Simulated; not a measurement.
# Geometry relaxation of MgSi₁₆C₁₆ (charge +2) (part 1 of 3)

System: MgSi₁₆C₁₆ (defect cell, 33 atoms in the cell, total charge +2).
Method: DFT PBE, scalar-relativistic, plane waves, PAW, no spin polarisation.

The structure derives from a Materials Project entry. It belongs to a series of runs on one base structure; here: Mg interstitial, charge +2, atoms relaxed.

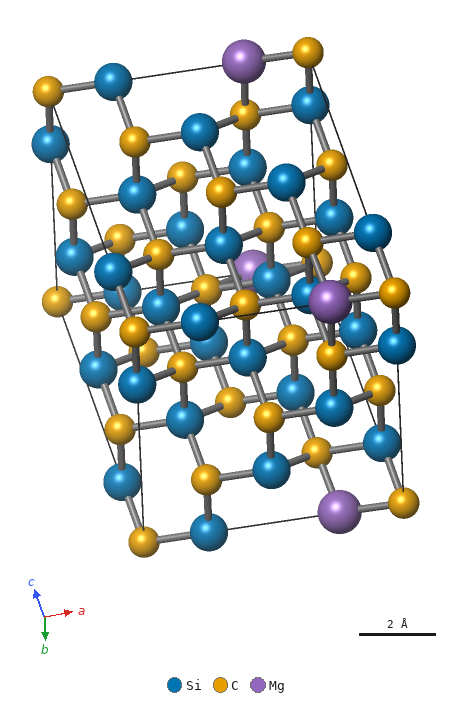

**Figure 1.** The structure as given in the input (ball-and-stick view of the cell of the calculation, seen at an oblique angle). An atom can appear more than once, as a periodic image.

## Input
```yaml
crystal:
  lattice:
    - [4.3797259441, 4.3797259441, 4.3797259441]
    - [-4.3797259441, 4.3797259441, -4.3797259441]
    - [-4.3797259441, -4.3797259441, 4.3797259441]
  atoms:
    - { symbol: Si, position: [0.25, 0.0, 0.0] }
    - { symbol: Si, position: [0.25, 0.75, 0.25] }
    - { symbol: Si, position: [0.5, 0.75, 0.0] }
    - { symbol: Si, position: [0.25, 0.5, 0.5] }
    - { symbol: Si, position: [0.5, 0.5, 0.25] }
    - { symbol: Si, position: [0.75, 0.5, 0.0] }
    - { symbol: Si, position: [0.25, 0.25, 0.75] }
    - { symbol: Si, position: [0.5, 0.25, 0.5] }
    - { symbol: Si, position: [0.75, 0.25, 0.25] }
    - { symbol: Si, position: [0.0, 0.25, 0.0] }
    - { symbol: Si, position: [0.5, 0.0, 0.75] }
    - { symbol: Si, position: [0.75, 0.0, 0.5] }
    - { symbol: Si, position: [0.0, 0.0, 0.25] }
    - { symbol: Si, position: [0.75, 0.75, 0.75] }
    - { symbol: Si, position: [0.0, 0.75, 0.5] }
    - { symbol: Si, position: [0.0, 0.5, 0.75] }
    - { symbol: C, position: [0.5, 0.25, 0.25] }
    - { symbol: C, position: [0.5, 0.0, 0.5] }
    - { symbol: C, position: [0.75, 0.0, 0.25] }
    - { symbol: C, position: [0.5, 0.75, 0.75] }
    - { symbol: C, position: [0.75, 0.75, 0.5] }
    - { symbol: C, position: [0.0, 0.75, 0.25] }
    - { symbol: C, position: [0.5, 0.5, 0.0] }
    - { symbol: C, position: [0.75, 0.5, 0.75] }
    - { symbol: C, position: [0.0, 0.5, 0.5] }
    - { symbol: C, position: [0.25, 0.5, 0.25] }
    - { symbol: C, position: [0.75, 0.25, 0.0] }
    - { symbol: C, position: [0.0, 0.25, 0.75] }
    - { symbol: C, position: [0.25, 0.25, 0.5] }
    - { symbol: C, position: [0.0, 0.0, 0.0] }
    - { symbol: C, position: [0.25, 0.0, 0.75] }
    - { symbol: C, position: [0.25, 0.75, 0.0] }
    - { symbol: Mg, position: [0.7550135715, 0.0036415144, 0.0057755851] }
total_charge: 2
basis:
  ecutwfc: 420
  xc_grid: 2
kpoints:
  mp_grid: { grid: [2, 2, 2], shift: [0.5, 0.5, 0.5] }
hamiltonian:
  xc: pbe
scf:
  occupations: { method: gaussian, width: 0.02 }
output:
  forces: true
  stress: false
  eigenvalues: true
  write_density: true
  write_potential: true
  elf: true
  volumetric_format: npy
relax:
  adjacent_minimum: "off"
  f_tol: 0.02
  max_steps: 60
```

Run on 4 threads of Intel Xeon (Sapphire Rapids), 64 GiB of memory available, shared host.

Command:
```bash
dft run input.yaml --threads 4 --pin off --max-ram 10240MiB --backend cpu --events-out ev --progress --plain --runs-dir out
```

## The program's output
```
Engine: dft, x86_64-unknown-linux-gnu
Pseudopotentials: kind: paw
Pseudopotential: Si, paw, valence charge 4, recommended cutoff 420 eV (normal), Si.paw
Pseudopotential: C, paw, valence charge 4, recommended cutoff 420 eV (normal), C.paw
Pseudopotential: Mg, paw, valence charge 10, recommended cutoff 420 eV (normal), Mg.paw
Functional definition: PBE
  parameter kappa = 0.804
  parameter beta = 0.06672455060314922
  exchange = pbe_x(kappa = kappa, mu = beta*pi^2/3)
  correlation = pbe_c(beta = beta)
Crystal: 33 atoms, lattice volume = 336.048 Å³
Basis set: ecut = 420 eV, 6603 PW (Γ), exchange–correlation on 108×108×108 points (8 copies of the dense FFT grid, shifted against one another)
Bands: 101, of which v1, the nominal top of the filled ones, is band 68 counted from 1 (67 counted from 0)
Symmetry: 1 space group operations
Space group: P1 (ITA 1), of the structure as read, at distance tolerance 7.0e-5 Å
k-points: 4 of 8 (time reversal used)
Non-local potential: Si, projectors of the file, l = 0: 2, l = 1: 2, l = 2: 2
Non-local potential: C, projectors of the file, l = 0: 2, l = 1: 2, l = 2: 1
Non-local potential: Mg, projectors of the file, l = 0: 3, l = 1: 2, l = 2: 1
PAW form: soft (Blöchl's): semilocal exchange-correlation on the pseudo side does not see the compensation charge
PAW one-centre angular grid: Si, 110 points (default); XC on 64 Gauss nodes
PAW one-centre angular grid: C, 110 points (default); XC on 64 Gauss nodes
PAW one-centre angular grid: Mg, 110 points (default); XC on 64 Gauss nodes
Initial density: superposition of atomic densities (neutral atoms scaled as one to the charged cell's electrons: chi_scale 0, normalization atom), corrected by the library's trained network
Initial wavefunctions: pseudopotential atomic-orbital guess
Functional: x = pbe(κ = 0.804, μ = 0.2195149727645171), c = pbe(β = 0.06672455060314922)
SCF iter   1: F=—  HF=-16132.869195 eV  |F-HF|=—  |Δ(HF+E_count)|=         —  Δρ=1.31e-2  dr2=7.51e-1  ethr=1.77e-3  ⟨swp⟩=6.0  Hψ=1811  notcnv=0  defer=30
preconditioner: auto → Resta (q_TF=auto, 2.346 Å⁻¹)  ε∞=4.7  [insulator: Δε(μ)=2.311 eV  Ē_g=11.892 eV  σ=0.020 eV  W_gap=1.00  n_scr=78 (ndim 8)  ℏωp=22.9 eV  f_vac=0.000  D(μ)=0.00/eV (n_scr^D=0)  ε∞_Penn≈4.7]
SCF iter   2: F=—  HF=-16132.631373 eV  |F-HF|=—  |Δ(HF+E_count)|=   2.38e-1  Δρ=5.72e-3  dr2=1.62e-1  ethr=5.52e-4  ⟨swp⟩=3.0  Hψ=781  notcnv=0  defer=96
SCF iter   3: F=—  HF=-16132.574806 eV  |F-HF|=—  |Δ(HF+E_count)|=   5.66e-2  Δρ=1.31e-3  dr2=6.66e-3  ethr=1.19e-4  ⟨swp⟩=3.0  Hψ=634  notcnv=0  defer=102
SCF iter   4: F=—  HF=-16132.573189 eV  |F-HF|=—  |Δ(HF+E_count)|=   1.62e-3  Δρ=3.11e-4  dr2=2.82e-4  ethr=4.89e-6  ⟨swp⟩=2.0  Hψ=679  notcnv=0  defer=102
SCF iter   5: F=—  HF=-16132.573229 eV  |F-HF|=—  |Δ(HF+E_count)|=   4.09e-5  Δρ=7.99e-5  dr2=1.79e-5  ethr=2.07e-7  ⟨swp⟩=2.0  Hψ=560  notcnv=0  defer=102
SCF iter   6: F=-16132.573235 eV  HF=-16132.573235 eV  |F-HF|=8.81e-8  |Δ(HF+E_count)|=   5.80e-6  Δρ=2.03e-5  dr2=1.21e-6  ethr=7.35e-9  ⟨swp⟩=18.5  Hψ=4027  notcnv=0
SCF 1 converged in 6 iterations: F = -16132.573235 eV  dr2 = 1.21e-6
  greatest PAW one-centre occupation: 1.001 electrons in one spin orbital (limit 2), on the Mg atom at site 32 (counted from 0), in its partial waves of l = 1
relax step   1: F+E_penalty+E_count = -16132.57323517 eV  Δ(F+E_penalty+E_count) = +0.000e0 eV  max|allowed force component| = 5.989e0 eV/Å  Δτ_max = 0.0000 Å  (6 SCF iters, dr2 threshold 1.00e-5 eV, accepted)
Initial density: handed on by an earlier stage of this run
Initial wavefunctions: those handed on with the density
iter 1 solved again at ethr=1.99e-4 eV; its pass at ethr=3.10e-3 eV (dr2=2.71e-1 eV) is discarded
SCF iter   1: F=—  HF=-16134.780499 eV  |F-HF|=—  |Δ(HF+E_count)|=         —  Δρ=9.01e-3  dr2=2.68e-1  ethr=1.99e-4  ⟨swp⟩=1.8  Hψ=1445  notcnv=0  defer=103
preconditioner: auto → Resta (q_TF=auto, 2.346 Å⁻¹)  ε∞=4.7  [insulator: Δε(μ)=2.553 eV  Ē_g=11.897 eV  σ=0.020 eV  W_gap=1.00  n_scr=78 (ndim 8)  ℏωp=22.9 eV  f_vac=0.000  D(μ)=0.00/eV (n_scr^D=0)  ε∞_Penn≈4.7]
SCF iter   2: F=—  HF=-16134.726375 eV  |F-HF|=—  |Δ(HF+E_count)|=   5.41e-2  Δρ=3.95e-3  dr2=4.17e-2  ethr=1.97e-4  ⟨swp⟩=2.0  Hψ=473  notcnv=0  defer=103
SCF iter   3: F=—  HF=-16134.718552 eV  |F-HF|=—  |Δ(HF+E_count)|=   7.82e-3  Δρ=1.28e-3  dr2=3.90e-3  ethr=3.07e-5  ⟨swp⟩=3.0  Hψ=641  notcnv=0  defer=103
SCF iter   4: F=—  HF=-16134.718344 eV  |F-HF|=—  |Δ(HF+E_count)|=   2.07e-4  Δρ=2.17e-4  dr2=1.76e-4  ethr=2.87e-6  ⟨swp⟩=2.0  Hψ=523  notcnv=0  defer=103
SCF iter   5: F=-16134.718372 eV  HF=-16134.718369 eV  |F-HF|=2.83e-6  |Δ(HF+E_count)|=   2.45e-5  Δρ=4.85e-5  dr2=5.42e-6  ethr=7.35e-8  ⟨swp⟩=17.0  Hψ=3833  notcnv=0
SCF 2 converged in 5 iterations: F = -16134.718372 eV  dr2 = 5.42e-6
relax step   2: F+E_penalty+E_count = -16134.71837170 eV  Δ(F+E_penalty+E_count) = -2.145e0 eV  max|allowed force component| = 2.332e0 eV/Å  Δτ_max = 0.0974 Å  (5 SCF iters, dr2 threshold 1.00e-4 eV, accepted)
SCF iter   1: F=—  HF=-16135.485000 eV  |F-HF|=—  |Δ(HF+E_count)|=         —  Δρ=1.30e-2  dr2=8.77e-1  ethr=2.16e-3  ⟨swp⟩=3.8  Hψ=967  notcnv=0  defer=108
preconditioner: auto → Resta (q_TF=auto, 2.346 Å⁻¹)  ε∞=4.7  [insulator: Δε(μ)=2.600 eV  Ē_g=11.862 eV  σ=0.020 eV  W_gap=1.00  n_scr=78 (ndim 8)  ℏωp=22.9 eV  f_vac=0.000  D(μ)=0.00/eV (n_scr^D=0)  ε∞_Penn≈4.7]
SCF iter   2: F=—  HF=-16135.265716 eV  |F-HF|=—  |Δ(HF+E_count)|=   2.19e-1  Δρ=5.31e-3  dr2=1.20e-1  ethr=6.45e-4  ⟨swp⟩=2.2  Hψ=566  notcnv=0  defer=108
SCF iter   3: F=—  HF=-16135.230563 eV  |F-HF|=—  |Δ(HF+E_count)|=   3.52e-2  Δρ=1.22e-3  dr2=3.76e-3  ethr=8.80e-5  ⟨swp⟩=2.2  Hψ=522  notcnv=0  defer=108
SCF iter   4: F=—  HF=-16135.230147 eV  |F-HF|=—  |Δ(HF+E_count)|=   4.15e-4  Δρ=3.62e-4  dr2=4.24e-4  ethr=2.76e-6  ⟨swp⟩=2.0  Hψ=528  notcnv=0  defer=108
SCF iter   5: F=-16135.230184 eV  HF=-16135.230184 eV  |F-HF|=7.64e-7  |Δ(HF+E_count)|=   3.62e-5  Δρ=5.64e-5  dr2=9.75e-6  ethr=7.35e-8  ⟨swp⟩=17.0  Hψ=3980  notcnv=0
SCF 3 converged in 5 iterations: F = -16135.230184 eV  dr2 = 9.75e-6
  greatest PAW one-centre occupation: 1.000 electrons in one spin orbital (limit 2), on the Mg atom at site 32 (counted from 0), in its partial waves of l = 1
relax step   3: F+E_penalty+E_count = -16135.23018435 eV  Δ(F+E_penalty+E_count) = -5.118e-1 eV  max|allowed force component| = 7.255e-1 eV/Å  Δτ_max = 0.0868 Å  (5 SCF iters, dr2 threshold 1.00e-4 eV, accepted)
SCF iter   1: F=—  HF=-16135.342039 eV  |F-HF|=—  |Δ(HF+E_count)|=         —  Δρ=3.96e-3  dr2=9.96e-2  ethr=5.07e-4  ⟨swp⟩=3.0  Hψ=695  notcnv=0  defer=96
preconditioner: auto → Resta (q_TF=auto, 2.346 Å⁻¹)  ε∞=4.7  [insulator: Δε(μ)=2.566 eV  Ē_g=11.859 eV  σ=0.020 eV  W_gap=1.00  n_scr=78 (ndim 8)  ℏωp=22.9 eV  f_vac=0.000  D(μ)=0.00/eV (n_scr^D=0)  ε∞_Penn≈4.7]
SCF iter   2: F=—  HF=-16135.316375 eV  |F-HF|=—  |Δ(HF+E_count)|=   2.57e-2  Δρ=1.60e-3  dr2=1.43e-2  ethr=7.32e-5  ⟨swp⟩=2.0  Hψ=587  notcnv=0  defer=96
SCF iter   3: F=—  HF=-16135.311826 eV  |F-HF|=—  |Δ(HF+E_count)|=   4.55e-3  Δρ=2.84e-4  dr2=2.32e-4  ethr=1.05e-5  ⟨swp⟩=2.0  Hψ=539  notcnv=0  defer=96
SCF iter   4: F=-16135.311768 eV  HF=-16135.311778 eV  |F-HF|=1.01e-5  |Δ(HF+E_count)|=   4.80e-5  Δρ=9.81e-5  dr2=2.96e-5  ethr=3.75e-8  ⟨swp⟩=16.8  Hψ=3825  notcnv=0
SCF 4 converged in 4 iterations: F = -16135.311768 eV  dr2 = 2.96e-5
relax step   4: F+E_penalty+E_count = -16135.31176753 eV  Δ(F+E_penalty+E_count) = -8.158e-2 eV  max|allowed force component| = 2.995e-2 eV/Å  Δτ_max = 0.0358 Å  (4 SCF iters, dr2 threshold 5.10e-5 eV, accepted)
iter 1 solved again at ethr=2.18e-8 eV; its pass at ethr=3.10e-3 eV (dr2=2.96e-5 eV) is discarded
SCF iter   1: F=—  HF=-16135.311778 eV  |F-HF|=—  |Δ(HF+E_count)|=         —  Δρ=9.81e-5  dr2=2.96e-5  ethr=2.18e-8  ⟨swp⟩=1.0  Hψ=968  notcnv=0
preconditioner: auto → Resta (q_TF=auto, 2.346 Å⁻¹)  ε∞=4.7  [insulator: Δε(μ)=2.578 eV  Ē_g=11.861 eV  σ=0.020 eV  W_gap=1.00  n_scr=78 (ndim 8)  ℏωp=22.9 eV  f_vac=0.000  D(μ)=0.00/eV (n_scr^D=0)  ε∞_Penn≈4.7]
SCF iter   2: F=—  HF=-16135.311775 eV  |F-HF|=—  |Δ(HF+E_count)|=   2.39e-6  Δρ=5.84e-5  dr2=9.84e-6  ethr=2.18e-8  ⟨swp⟩=1.0  Hψ=308  notcnv=0
SCF iter   3: F=—  HF=-16135.311774 eV  |F-HF|=—  |Δ(HF+E_count)|=   6.74e-7  Δρ=6.98e-6  dr2=1.79e-7  ethr=7.24e-9  ⟨swp⟩=2.0  Hψ=468  notcnv=0
SCF iter   4: F=-16135.311774 eV  HF=-16135.311774 eV  |F-HF|=2.95e-9  |Δ(HF+E_count)|=   1.63e-8  Δρ=2.76e-6  dr2=2.37e-8  ethr=7.35e-11  ⟨swp⟩=10.0  Hψ=2561  notcnv=0
SCF 5 converged in 4 iterations: F = -16135.311774 eV  dr2 = 2.37e-8
relax step   5: F+E_penalty+E_count = -16135.31177446 eV  Δ(F+E_penalty+E_count) = -6.926e-6 eV  max|allowed force component| = 2.979e-2 eV/Å  Δτ_max = 0.0000 Å  (4 SCF iters, accepted)
SCF iter   1: F=—  HF=-16135.312131 eV  |F-HF|=—  |Δ(HF+E_count)|=         —  Δρ=2.46e-4  dr2=3.71e-4  ethr=4.12e-6  ⟨swp⟩=2.0  Hψ=647  notcnv=0  defer=108
preconditioner: auto → Resta (q_TF=auto, 2.346 Å⁻¹)  ε∞=4.7  [insulator: Δε(μ)=2.575 eV  Ē_g=11.860 eV  σ=0.020 eV  W_gap=1.00  n_scr=78 (ndim 8)  ℏωp=22.9 eV  f_vac=0.000  D(μ)=0.00/eV (n_scr^D=0)  ε∞_Penn≈4.7]
SCF iter   2: F=—  HF=-16135.312030 eV  |F-HF|=—  |Δ(HF+E_count)|=   1.00e-4  Δρ=1.10e-4  dr2=5.73e-5  ethr=2.73e-7  ⟨swp⟩=2.8  Hψ=669  notcnv=0  defer=96
SCF iter   3: F=—  HF=-16135.311929 eV  |F-HF|=—  |Δ(HF+E_count)|=   1.02e-4  Δρ=1.60e-5  dr2=6.09e-7  ethr=4.22e-8  ⟨swp⟩=2.0  Hψ=500  notcnv=0  defer=96
SCF iter   4: F=-16135.311929 eV  HF=-16135.311929 eV  |F-HF|=1.81e-8  |Δ(HF+E_count)|=   9.95e-8  Δρ=3.97e-6  dr2=5.20e-8  ethr=7.35e-11  ⟨swp⟩=13.8  Hψ=2963  notcnv=0
SCF 6 converged in 4 iterations: F = -16135.311929 eV  dr2 = 5.20e-8
relax step   6: F+E_penalty+E_count = -16135.31192859 eV  Δ(F+E_penalty+E_count) = -1.541e-4 eV  max|allowed force component| = 1.437e-2 eV/Å  Δτ_max = 0.0021 Å  (4 SCF iters, accepted)
```

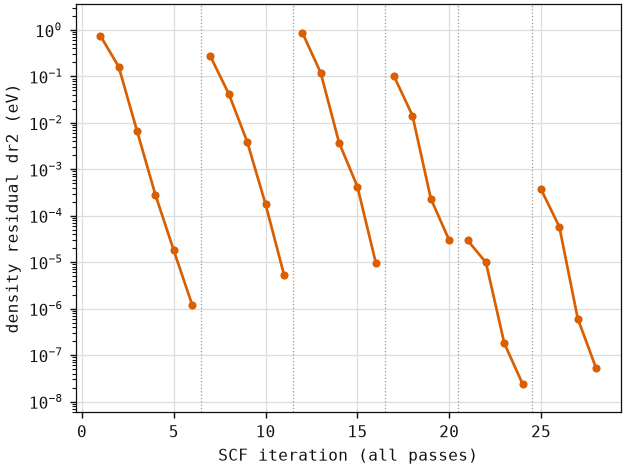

**Figure 2.** Convergence of the self-consistent field: density residual dr2 against the SCF iteration. The dotted lines part the SCF passes of the relaxation: geometry steps, rejected trials and re-solves on a re-selected basis. The 6 passes take 4 to 6 iterations each, 28 in all.

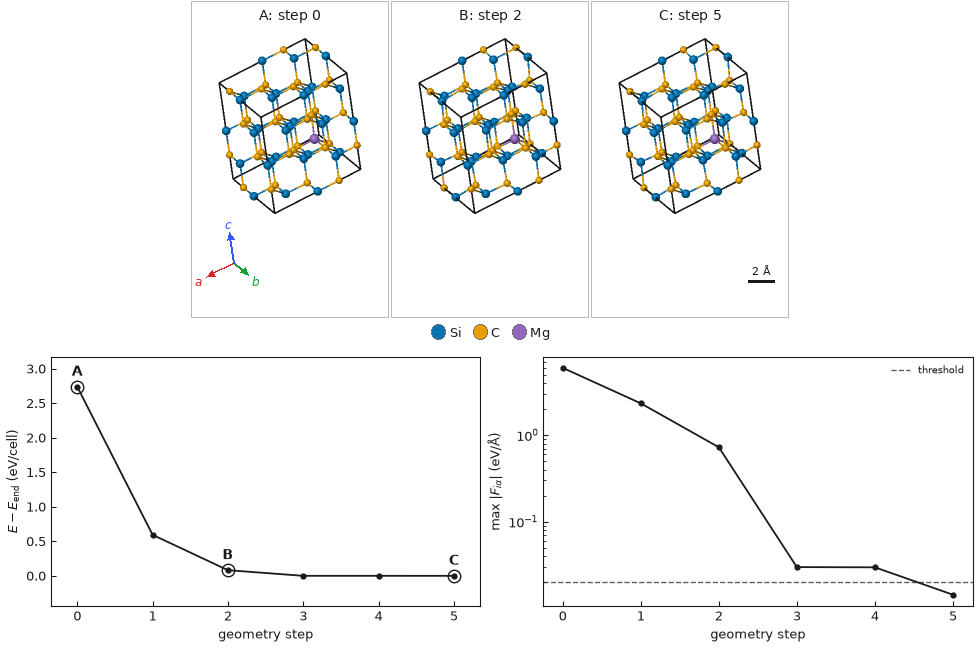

**Figure 3.** Frames of the relaxation (ball-and-stick view of the cell of the calculation (origin shifted), seen at an oblique angle) above the curves, on which the letters mark them (the first geometry is step 0 here and step 1 in the log).
